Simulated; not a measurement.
**A point defect in Ga2O3: densities and their changes**

Supercell: a = 7.31 Å, b = 7.31 Å, c = 7.31 Å, α = 86.29°, β = 86.29°, γ = 86.29°.

Theory: DFT PBE, scalar-relativistic, plane waves, PAW.

Core electrons are frozen (PAW), so the maps are meaningful between the atoms, not at the nuclei.

### 1. The defect

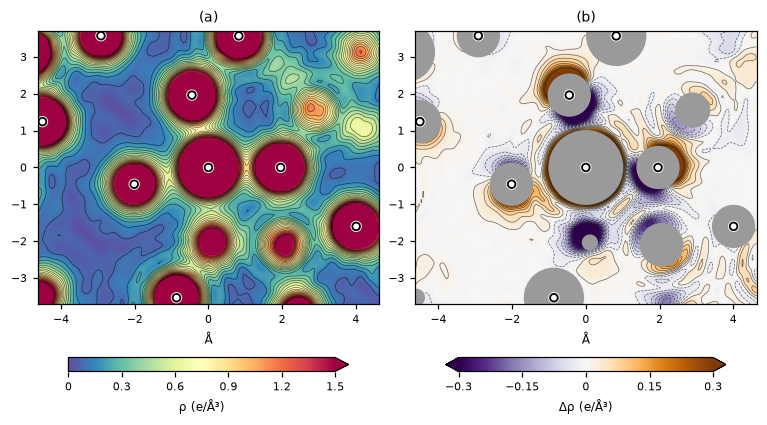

A point defect in Ga2O3, in a 40-site supercell (relaxed): (a) valence pseudo-density and (b) its difference from the perfect crystal, on a plane through the defect site (centre) and two of its neighbours; periodic copies of the defect may show near the edges. Circles mark nuclei; grey discs cover the cores in (b).

Host space group R-3c; k mesh 3×3×3, Gaussian smearing of 0.05 eV; spin-polarised. The host cell comes from a database of computed structures, not from a measurement. Periodic copies of the defect are only 7.3 Å apart, so its states may overlap. The defect started at one place with small seeded moments; other sites and spin states weren't tried.

Question: Which defect is it: an oxygen vacancy, Ta on a gallium site or interstitial H?

Answer: Ta on a gallium site: the site holds an atom whose density differs from that of its host twins. Counted by group (filled d shells left out), the cell holds 2 valence electrons more than the perfect one.

### 2. Spin

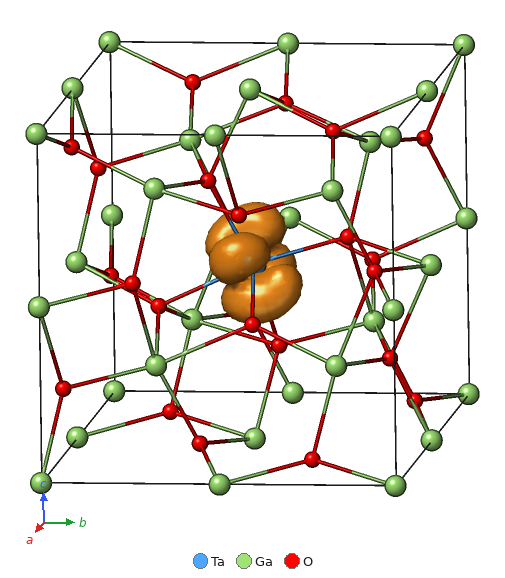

Ta on a gallium site in Ga2O3 (40-site supercell, relaxed). Spin density (up less down): orange surfaces at +0.1, none at −0.1 e/Å³, in the supercell (defect at the centre) seen slightly off an axis.

Question: What does the spin density show?

Answer: The supercell carries 1.4 μB, not a whole number, so levels are partly filled under the smearing. The unpaired spin is localised: about 75 % of it stands above the even share that like atoms far from the site hold, and about 80 % lies on the seven atoms within 2.2 Å of the site, out of 40. The largest shares are on the Ta atom at the site (55 %) and two O atoms 2.0 Å from the site (10 % together). Shares are sums over atomic cells sized by the Bader volumes, so neighbours' cells catch the tails of the central atom's orbitals, and their own moments can be near zero or opposite. The cell has no gap at its Fermi level, so the moment rests on partly filled levels; PBE's spreading of carriers and the small cell can cause this, and an isolated defect may keep a whole moment.

### 3. States near the Fermi level

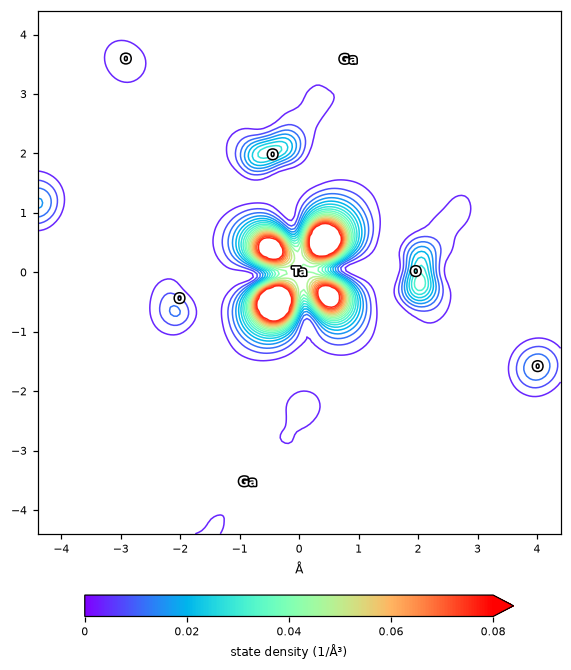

*Ta on a gallium site in Ga2O3 (40-site supercell, relaxed). Density of the Kohn–Sham states between −0.25 and +0.25 eV from the Fermi level, scaled to one electron: a map on a plane through the defect site (centre) and two of its neighbours; periodic copies of the defect may show near the edges.*

Question: Is this a localised defect state, and where does it sit?

Answer: The summed density of these states is localised: about 65 % of it stands above the even share that like atoms far from the site hold, and about 70 % lies on the seven atoms within 2.2 Å of the site, out of 40. The largest shares are on the Ta atom at the site (40 %) and three O atoms 2.0 Å from the site (15 % together). Shares are sums over atomic cells sized by the Bader volumes. Projected on a minimal set of atomic orbitals, a measure other than the cells, its character is Ta 5d (55 %), O 2p (15 %) and Ga 4s (15 %). The window holds 3.2 one-electron states a cell. The perfect supercell's gap on this k mesh is 2.8 eV (semilocal functionals narrow gaps, and a coarse mesh can miss the band edges).

### 4. Changing the charge

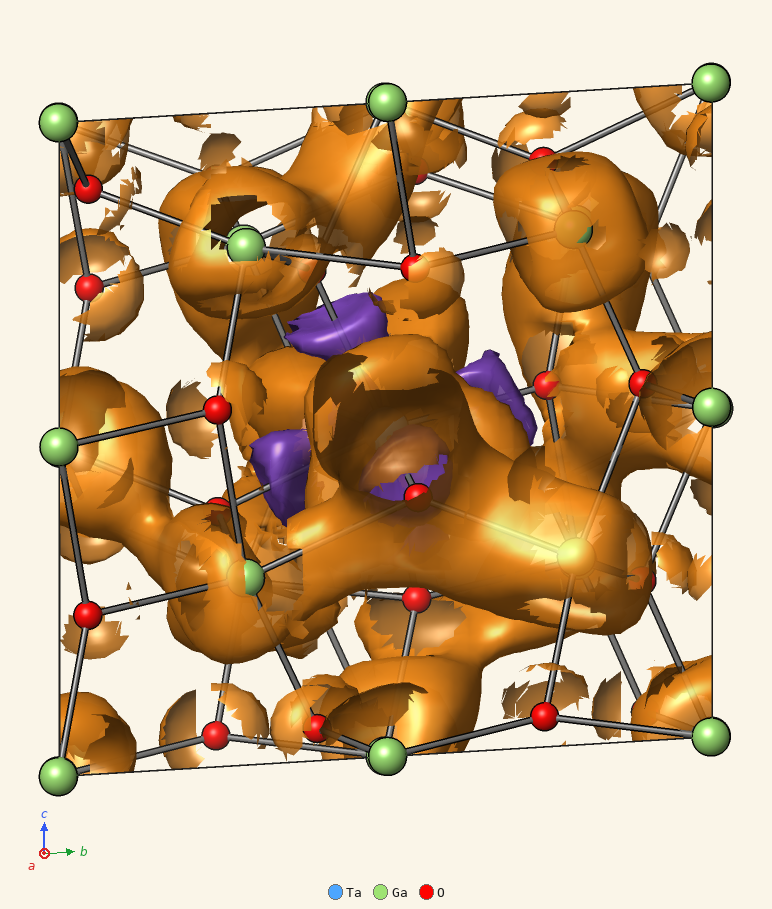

Ta on a gallium site in Ga2O3 (40-site supercell, charge +1 at the neutral defect's positions). Change of density from the neutral defect, for each electron removed, positive where density is lost: orange surfaces at +0.004 and purple ones at −0.004 1/Å³, in the supercell (defect at the centre) seen along the a axis (the regions close to the nuclei are left out). Cores are masked to 1.0 Å (Ta), 0.8 Å (Ga) and 0.6 Å (O).

Host space group R-3c; k mesh 3×3×3, Gaussian smearing of 0.05 eV; spin-polarised; the charge is compensated by a uniform background, with no correction for the cell's size. The host cell comes from a database of computed structures, not from a measurement. Periodic copies of the defect are only 7.3 Å apart, so its states may overlap. The defect started at one place with small seeded moments; other sites and spin states weren't tried.

Question: Where does the charge come from or go?

Answer: The map is the change of the whole density, so it holds the host's screening as well as the carrier: about 15 % of it stands above the even share that like atoms far from the site hold, and about 30 % lies on the seven atoms within 2.2 Å of the site, out of 40. The largest shares are on the Ta atom at the site (10 %).
- Shares are sums over atomic cells sized by the Bader volumes.
- The moment goes from 1.4 to 0.9 μB; a value that isn't whole means levels partly filled under the smearing.
- The charged cell has no gap at its Fermi level and the moment changes by less than the charge: the charge is exchanged largely with partly filled bands or levels, so in this small cell it isn't a clean charge state of the defect, whatever the isolated defect does.
- The neutral cell has no gap at its Fermi level: its highest electrons sit in a partly filled band, so moments needn't be whole; PBE's narrow gaps, its spreading of carriers and the small cell can add to this.

Run times: 12 min (neutral defect), 16 s (perfect supercell), 7.2 min (state densities) and 12 min (charged defect), on 4 threads of Arm Neoverse N1 (shared host).
